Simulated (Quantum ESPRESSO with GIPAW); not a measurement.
**137Ba and 33S NMR of BaS, calculated**

Aim: the magnetic shielding of every site in BaS.

Calculated with Quantum ESPRESSO with GIPAW 8.0dev (patched build); DFT, PBE, plane-wave PAW (pslibrary 1.0.0 recipes), scalar-relativistic, GIPAW; a patched development version of the program.

## 1. Starting point

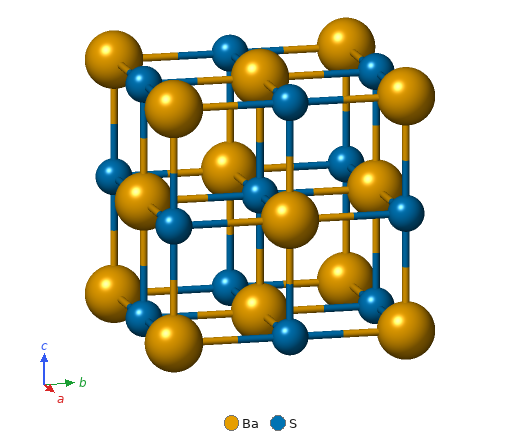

The starting structure, seen slightly off an axis (barium orange, sulfur blue). This picture shows the conventional cell, with its axes. Some periodic images of atoms are drawn too.

The cell is an entry of the Crystallography Open Database.

## 2. The SCF step

First the ground state. The response equations take the occupied wavefunctions as exact, so conv_thr is set much tighter than for an energy. No empty states are asked for: the response is solved without them. The mesh has a spacing of 0.25 Å⁻¹ at most. The PAW files were made with ld1.x from the pslibrary 1.0.0 recipes, with GIPAW reconstruction switched on.

Contents of scf.in:

```
&control
  calculation = 'scf'
  prefix = 'x'
  outdir = './tmp/'
  pseudo_dir = './'
/
&system
  ibrav = 0
  nat = 2
  ntyp = 2
  ecutwfc = 55
  ecutrho = 330
  nbnd = 8
/
&electrons
  conv_thr = 1.0d-10
  mixing_beta = 0.7
  electron_maxstep = 100
/
ATOMIC_SPECIES
  Ba 137.327 Ba.pbe-spn-kjpaw_psl.1.0.0-gipaw.UPF
  S 32.060 S.pbe-n-kjpaw_psl.1.0.0-gipaw.UPF
CELL_PARAMETERS angstrom
  0.00000000 3.19375000 3.19375000
  3.19375000 0.00000000 3.19375000
  3.19375000 3.19375000 0.00000000
ATOMIC_POSITIONS crystal
  Ba 0.00000000 0.00000000 0.00000000
  S 0.50000000 0.50000000 0.50000000
K_POINTS automatic
  7 7 7 0 0 0
```

Started as:

```console
mpirun -np 2 pw.x -nk 2 -in scf.in > scf.out
```

The log of the run:

```text
[...]
as large as its charge; the limit is 4.5
     Functions over the limit replaced by smooth ones with the moment of the charge, as mend_augmentation asks: 4
     This moves results (see INPUT_PW). Waves and levels in the save fit builds from 8.0dev_s219 on
     using ibrav=0 with symmetry is DISCOURAGED, use correct ibrav instead

     bravais-lattice index     =            0
     lattice parameter (alat)  =       8.5352  a.u.
     unit-cell volume          =     439.6725 (a.u.)^3
     number of atoms/cell      =            2
     number of atomic types    =            2
     number of electrons       =        16.00
     number of Kohn-Sham states=            8
     kinetic-energy cutoff     =      55.0000  Ry
     charge density cutoff     =     330.0000  Ry
     scf convergence threshold =      1.0E-10
     mixing beta               =       0.7000
     number of iterations used =            8  plain     mixing
     Exchange-correlation= SLA-PW-PBX-PBC
                           (   1   4   3   4   0   0   0)
[...]
Ba               10.00   137.32700     Ba( 1.00)
     S                 6.00    32.06000     S ( 1.00)

     48 Sym. Ops., with inversion, found
[...]
number of k points=    20
[...]
Dense  grid:    44399 G-vectors     FFT dimensions: (  50,  50,  50)

     Smooth grid:    24213 G-vectors     FFT dimensions: (  45,  45,  45)

     Initial potential from superposition of free atoms

     starting charge      15.9830, renormalised to      16.0000
     Starting wfcs are    9 randomized atomic wfcs

     Self-consistent Calculation

     iteration #  1     ecut=    55.00 Ry     beta= 0.70
     Davidson diagonalization with overlap
     ethr =  1.00E-02,  avg # of iterations =  1.9

     total energy              =    -502.67950902 Ry
     estimated scf accuracy    <       0.17854732 Ry

     iteration #  2     ecut=    55.00 Ry     beta= 0.70
     Davidson diagonalization with overlap
     ethr =  1.12E-03,  avg # of iterations =  4.0

     total energy              =    -502.74709491 Ry
     estimated scf accuracy    <       0.15460779 Ry

     iteration #  3     ecut=    55.00 Ry     beta= 0.70
     Davidson diagonalization with overlap
     ethr =  9.66E-04,  avg # of iterations =  2.0

     total energy              =    -502.77051460 Ry
     estimated scf accuracy    <       0.00345229 Ry

[...]
total energy              =    -502.77417033 Ry
[...]
iteration # 10     ecut=    55.00 Ry     beta= 0.70
     Davidson diagonalization with overlap
     ethr =  1.22E-10,  avg # of iterations =  2.1

     total energy              =    -502.77417033 Ry
     estimated scf accuracy    <          4.3E-09 Ry

     iteration # 11     ecut=    55.00 Ry     beta= 0.70
     Davidson diagonalization with overlap
     ethr =  2.68E-11,  avg # of iterations =  3.1

     End of self-consistent calculation
     [one-electron energies left out]

!    total energy              =    -502.77417033 Ry
     total all-electron energy =    -17069.968264 Ry
     estimated scf accuracy    <          2.0E-11 Ry

     The total energy is the sum of the following terms:
     one-electron contribution =      -3.01343280 Ry
     hartree contribution      =       9.27635724 Ry
     xc contribution           =     -25.46396321 Ry
     ewald contribution        =     -62.49130840 Ry
     one-center paw contrib.   =    -421.08182315 Ry

     convergence has been achieved in  11 iterations
[...]
JOB DONE.
```

Elapsed: 13 s, on 2 MPI ranks of Arm Neoverse V2, shared host; peak memory 0.3 GiB.

It converged in 11 cycles to an estimated accuracy of 2e-11 Ry, on 20 irreducible k-points.

## 3. GIPAW: job nmr

The job finds the current that a weak uniform field induces (applied as a long wave, q_gipaw) and the field that this current makes at each nucleus. On atoms with p or d valence electrons much of the paramagnetic part arises close to the nucleus, where the PAW partial waves rebuild the true states. pawproj makes the reconstruction use the PAW data sets' own projectors.

Contents of nmr.in:

```
&inputgipaw
  job = 'nmr'
  prefix = 'x'
  tmp_dir = './tmp/'
  restart_mode = 'from_scratch'
  verbosity = 'low'
  q_gipaw = 0.01
  spline_ps = .true.
  conv_threshold = 1.0d-14
  use_nmr_macroscopic_shape = .true.
  pawproj(1) = .true.
  pawproj(2) = .true.
/
```

Started as:

```console
mpirun -np 2 gipaw.x -nk 2 -in nmr.in > nmr.out
```

The log of the run:

```text
[banner, memory and clock lines left out]
[a note of our patched build left out]

     Parallelizing q-star over 1 images

     IMPORTANT: XC functional enforced from input :
     Exchange-correlation= PBE
                           (   1   4   3   4   0   0   0)
     Any further DFT definition will be discarded
     Please, verify this is what you really want

     In Ba.pbe-spn-kjpaw_psl.1.0.0-gipaw.UPF the largest augmentation function (projectors 4 and 5, L = 2) is 15.9 times
     as large as its charge; the limit is 4.5
     Functions over the limit replaced by smooth ones with the moment of the charge, as in the saved run: 4
[...]
projs nearly linearly dependent: l=0  n1,n2= 1, 2  s=  0.99046270
[...]
alpha_pv=     52.0797 eV

     spline_ps is .false., expect some extrapolation errors

     q-space interpolation up to    66.00 Rydberg

     GIPAW job: nmr
     NMR macroscopic correction: yes
             0.6667          0.0000          0.0000
             0.0000          0.6667          0.0000
             0.0000          0.0000          0.6667
[...]
Computing the magnetic susceptibility     isolve=0    ethr=  0.1000E-13
     Starting from scratch
     k-point #    1 of    10      pool #  1    cpu time:       1.7
[...]
End of magnetic susceptibility calculation

     f-sum rule (1st term):
           -19.3250         -0.0000         -0.0000
             0.0000        -19.3250         -0.0000
            -0.0000         -0.0000        -19.3250

     f-sum rule (2nd term):
             0.1915         -0.0000         -0.0000
            -0.0000          0.1915         -0.0000
            -0.0000         -0.0000          0.1915

     f-sum rule (should be   -19.1320):
           -19.1336         -0.0000         -0.0000
             0.0000        -19.1336         -0.0000
            -0.0000         -0.0000        -19.1336

[... susceptibilities left out ...]
     Contributions to the NMR chemical shifts: -------------------------------

     Macroscopic shape contribution in ppm:                    6.83
             6.8312         -0.0000          0.0000
            -0.0000          6.8312         -0.0000
             0.0000         -0.0000          6.8312

     Core contribution in ppm:

     Atom  1  Ba  pos: (  0.000000  0.000000  0.000000)  core sigma:        6129.78
     Atom  2  S   pos: (  0.707107  0.707107  0.707107)  core sigma:         979.79

     Bare contribution in ppm:

     Atom  1  Ba  pos: (  0.000000  0.000000  0.000000)  bare sigma:          78.88
[...]
Atom  2  S   pos: (  0.707107  0.707107  0.707107)  bare sigma:          -7.23
[...]
Diamagnetic contribution in ppm:

     Atom  1  Ba  pos: (  0.000000  0.000000  0.000000)  dia sigma:         -38.71
[...]
Atom  2  S   pos: (  0.707107  0.707107  0.707107)  dia sigma:          -5.41
[...]
Paramagnetic contribution in ppm:

     Atom  1  Ba  pos: (  0.000000  0.000000  0.000000)  para sigma:       -4207.22
[...]
Atom  2  S   pos: (  0.707107  0.707107  0.707107)  para sigma:       -1012.04
[...]
Paramagnetic US occ-occ contribution in ppm:

     Atom  1  Ba  pos: (  0.000000  0.000000  0.000000)  para_oo sigma:          -6.30
[...]
Atom  2  S   pos: (  0.707107  0.707107  0.707107)  para_oo sigma:           2.66
[...]
Paramagnetic US L_R Q_R contribution in ppm:

     Atom  1  Ba  pos: (  0.000000  0.000000  0.000000)  para_lq sigma:        2484.95
[...]
Atom  2  S   pos: (  0.707107  0.707107  0.707107)  para_lq sigma:         133.77
[...]
Total NMR chemical shifts in ppm: ---------------------------------------
     (adopting the Simpson convention for anisotropy and asymmetry)-----------

     Atom  1  Ba  pos: (  0.000000  0.000000  0.000000)  Total sigma:        4448.21
          4448.2106          0.0000         -0.0000
            -0.0000       4448.2106          0.0000
            -0.0000          0.0000       4448.2106

     Ba      1    anisotropy:      0.00    eta:    0.0000
[...]
Atom  2  S   pos: (  0.707107  0.707107  0.707107)  Total sigma:          98.37
            98.3665         -0.0000         -0.0000
            -0.0000         98.3665          0.0000
            -0.0000         -0.0000         98.3665

     S       2    anisotropy:      0.00    eta:    0.0000
[...]
```

Run time: 2 min. Hardware: 2 MPI ranks; peak memory 0.25 GiB; 3.9 min of CPU time.

The f-sum rule is met to 0.0016 of 19.1 (0.008 %). Converged shieldings require that this miss be small, but a small miss does not prove them. This build smooths some augmentation functions of the files as it reads them, which, it says, moves results; by how much was not measured here.

From the symmetric part of each tensor, with principal values σ11 ≤ σ22 ≤ σ33: σ_iso is their mean, the span is σ33 − σ11 and the skew 3(σ_iso − σ22)/span. (gipaw.x prints an anisotropy in another convention.)

```csv
site,atom no.,atoms in cell,σ_iso (ppm),span (ppm),skew
Ba,1,1,4441,0,-
S,2,1,91.5,0.0,-
```

The printed totals hold a macroscopic shape term of 6.8 ppm, which is taken off the shieldings here and below (some reference lines add a sphere's term back, as they say). It is the term of a spherical sample, from the valence susceptibility, a rough estimate, since the susceptibility converges slowly and lacks part of the PAW terms. Differences within the crystal don't depend on it, but shieldings of different compounds can't be compared to better than a few ppm without it.

Ba and S sit on cubic site symmetry, where the tensor must be isotropic.

How the isotropic values are made up (ppm). The core part is that of the free atom's core; bare is the current of the smooth valence states; the last two are what the PAW spheres add to the diamagnetic and the paramagnetic current:

```
site    core  bare  reconstruction, dia  reconstruction, para
  Ba  6129.8  78.9                -38.7               -1728.6
   S   979.8  -7.2                 -5.4                -875.6
```

## 4. Sites, surroundings and shifts

Covalently bonded atoms count as neighbours within 1.18 times the sum of their radii. Otherwise a cation's neighbours lie within 1.2 times its shortest bond (1.3 for large cations, each anion's radius taken off where they differ), and an anion's are the cations that count it.

| site | atom no. | atoms in cell | surroundings | bonds (Å) | σ_iso (ppm) |
| --- | --- | --- | --- | --- | --- |
| Ba | 1 | 1 | BaS6 | 3.194 | 4441 |
| S | 2 | 1 | bound to Ba6 | 3.194 | 91.5 |

## 5. Cost against result

Each row names what was changed: another functional shows how far the paramagnetic term hangs on the exchange-correlation form; another cutoff tests the basis; another cell volume at fixed fractional coordinates shows the pull of bond length.

Changes of σ_iso (ppm) against the run above (PBE, cutoffs 55 and 330 Ry, mesh 7×7×7, 4.3 min). Times are CPU times of pw.x and gipaw.x together, on 2 MPI ranks of Arm Neoverse V2, shared host; on a shared host they are rough.

| run | CPU time | f-sum miss | Ba | S |
| --- | --- | --- | --- | --- |
| revPBE | 4.3 min | 1.0e-3 | +39.5 | +42.6 |
| cutoffs 35 and 210 Ry (coarse on purpose) | 2.1 min | 0.0045 | +1.0 | -0.2 |
| volume × 0.960 | 3 min | 0.0020 | -81.8 | -29.3 |

The largest move is -81.8 ppm, on Ba, from volume × 0.960.

## 6. Results

- 137Ba shielding without shape term: 4441 ppm
- 33S shielding without shape term: 91.5 ppm

In words: 137Ba has one site (BaS6), with isotropic shielding 4441 ppm (shape term left out). A shift needs a reference, δ = σ_ref − σ, fixed on measured compounds; for 137Ba of this kind at this level too few were at hand, or they scattered too widely about a line, so none is given. A finer mesh and a higher cutoff were not carried through on these files. The cheaper run with cutoffs 35 and 210 Ry takes about 50 % of the time and is off by 1.0 ppm on Ba. The largest change with the functional is 42.6 ppm in absolute shielding; part of that drops out once each functional has its own reference line. Spin-orbit coupling is missing, which matters for Ba. The scalar-relativistic files are used with non-relativistic response operators, which weighs most on the heavy atoms' own shieldings. This build of gipaw.x prints that it is not audited and that its numbers are no references by themselves. It also reports spline_ps as false although the input sets it; why was not traced. 1 further run of this session failed or came with warnings and is not shown (1 ended with a warning from the program).

[Banner, clock, file and message-heading lines were taken out of the pw.x and gipaw.x logs.]

[Logs are printed without paths, hosts, clocks, repeated set-up lines and the standing remarks that a program may print on its own settings, such as how far it seeks lower states.]

[Hosts, paths, dates, database ids (printed as entryN), source tags and the programs' standing remarks are cut or masked in the printed files.]

[Where no reference line passes its bar on scatter, no shift is given, so a measured shift of this compound may stand uncompared.]
